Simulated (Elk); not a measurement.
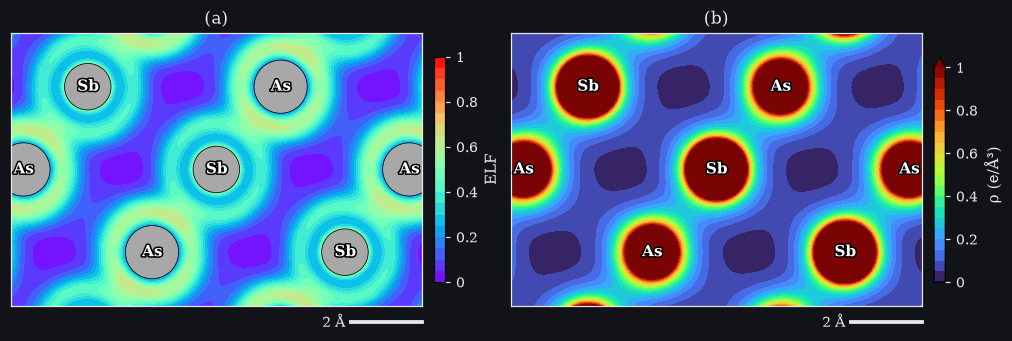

SbAs. (a) electron localisation function; (b) electron density on the (110) plane of the conventional cell. Grey discs cover the atomic cores in the ELF map.

Space group R-3m.

The calculation used Kohn-Sham DFT of a periodic cell, PBE, APW+lo converged in Elk.

```
Sb As
1.0
     4.02550    0.00000    0.00000
    -2.01275    3.48619    0.00000
     0.00000    0.00000   10.83700
Sb As
3 3
Direct
  0.33333 0.66667 0.16667
  0.00000 0.00000 0.50000
  0.66667 0.33333 0.83333
  0.00000 0.00000 0.00000
  0.66667 0.33333 0.33333
  0.33333 0.66667 0.66667
```

> What does the map show?

The section cuts through Sb and As sites. Sb–As (2.94 Å): the density is about 0.28 e/Å³ at the midpoint; the ELF peaks at about 0.65 in the valence shell of As, 1.1 Å from its nucleus, and drops to about 0.25 between the two atoms. Between the atoms the lowest density in this plane is 0.03 e/Å³.

Timing: the PBE single point behind this (2 atoms in its input) took 64 s (wall time) on 4 threads of Arm Neoverse V1. The command was `OMP_NUM_THREADS=4 elk`. The host was shared with other jobs.
